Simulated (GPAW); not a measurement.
CaS (Fm-3m): refractive index against wavelength

The refractive index of CaS (Fm-3m) below the direct gap (3.30 eV on the mesh) is read from one computed spectrum, n = √(Re ε).

Cell: a, b, c = 4.021, 4.021, 4.021 Å (primitive vectors), 2 atoms.

Method: GPAW 26.7.0, RPBE, RPA, k-mesh 16×16×16, local fields up to 30 eV, Lorentzian half width 0.15 eV.

Launch of the response step: `OMP_NUM_THREADS=1 python df.py`. The run took 93 s, its band step included, on 1 thread of Arm Neoverse V1, on a shared host.

| wavelength (nm) | photon energy E (eV) | n |
| --- | --- | --- |
| 1550 | 0.800 | 2.1458 |
| 1310 | 0.946 | 2.1518 |
| 1064 | 1.165 | 2.1629 |
| 850 | 1.459 | 2.1823 |
| 700 | 1.771 | 2.2097 |
| 633 | 1.959 | ? |
| 532 | 2.331 | 2.2826 |

In the single-oscillator model n² − 1 = E₀E_d/(E₀² − E²), so 1/(n² − 1) = E₀/E_d − E²/(E₀E_d) is linear in E².

Working, on the rows shown:

| x = E² (eV²) | y = 1/(n² − 1) |
| --- | --- |
| 0.639837 | 0.277434 |
| 0.895757 | 0.275464 |
| 1.35784 | 0.271877 |
| 2.12762 | 0.265785 |
| 3.13716 | 0.257548 |
| 5.43137 | 0.237515 |

Means: x̄ = 2.2649, ȳ = 0.26427. Σ(x − x̄)(y − ȳ) = -0.1344, Σ(x − x̄)² = 16.14. Slope = -0.1344 / 16.14 = -0.008325; intercept = ȳ − slope · x̄ = 0.28313. Turned back into n, the line misses the rows shown by at most 0.0018.

Problem. Predict the last column of the withheld row from the fit.

Solution. At x = 3.8364 the line gives y = 0.25119, that is 2.2318. The run gave 2.2301, so the interpolation is off by 0.0017, 1.3 % of the range in the table.

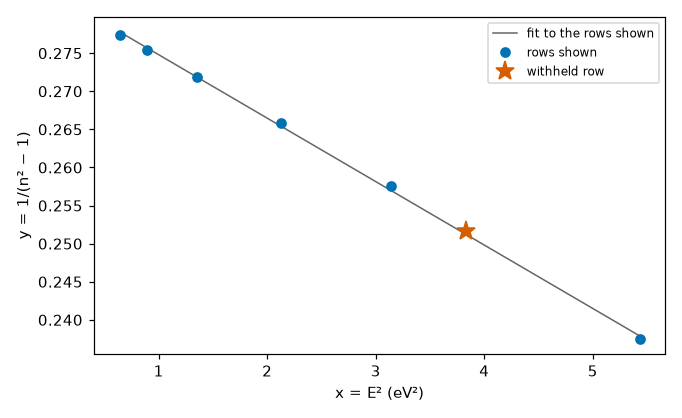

Refitted with all rows, the slope is -0.008289 and the intercept 0.28311. These give E₀ = √(intercept/−slope) = 5.84 eV and E_d = E₀/intercept = 20.6 eV; E₀ is 1.8 times the direct gap. The electronic limit at long wavelengths, without lattice vibrations, is n = √(1 + 1/intercept) = 2.129. The cell comes from an older database entry, whose edges can be off by a per cent or so. Excitons are left out; RPBE gaps are as a rule too small. The values come from a sum over the points of one k-mesh and carry its error, which grows as the direct gap shrinks. The local-field cutoff holds few shells of reciprocal vectors for this small cell, so ε∞ can read a few per cent high.
